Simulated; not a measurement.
# Zone-centre vibrations of GaP

GaP in the cubic space group F4̄3m, a = 5.391 Å. Zone-centre modes computed with LDA by linear response (a plane-wave cutoff of 420 eV and 8 × 8 × 8 k-points), at the computed lattice constants. Each line is drawn with a width of 6 cm⁻¹, chosen for the plot; the lines are those of transverse modes, and the longitudinal ones of polar modes lie higher.

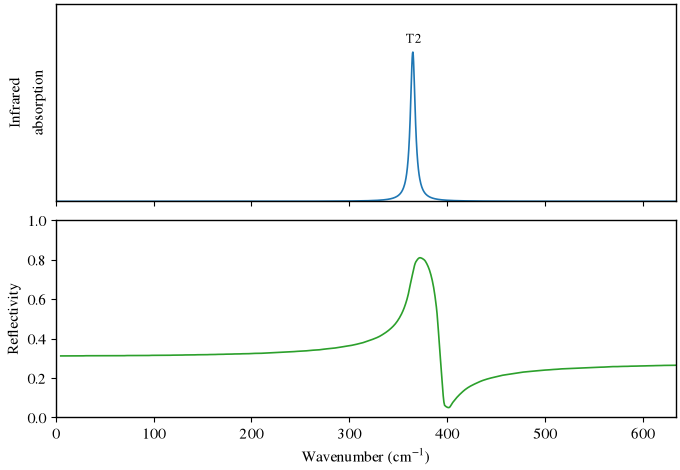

With two atoms in the primitive cell there are 3 optical modes. The two transverse ones lie at 364.9 cm⁻¹; the longitudinal one is lifted by its electric field. The vibrations raise the dielectric constant from 10.64 (electrons alone) to 12.49. By the Lyddane–Sachs–Teller relation the longitudinal partner of the single infrared mode then lies at 395 cm⁻¹. More than 80 % of the light is reflected from about 370 to 375 cm⁻¹: the reststrahlen band. The reflectivity treats each mode as an oscillator whose damping is assumed to be 2 % of its frequency.

Run time: 43 s on 2 threads of Arm Neoverse N1, shared host (DFPT phonons, LDA, GaP, 2 atoms, k-mesh 8×8×8, cutoff 420 eV).
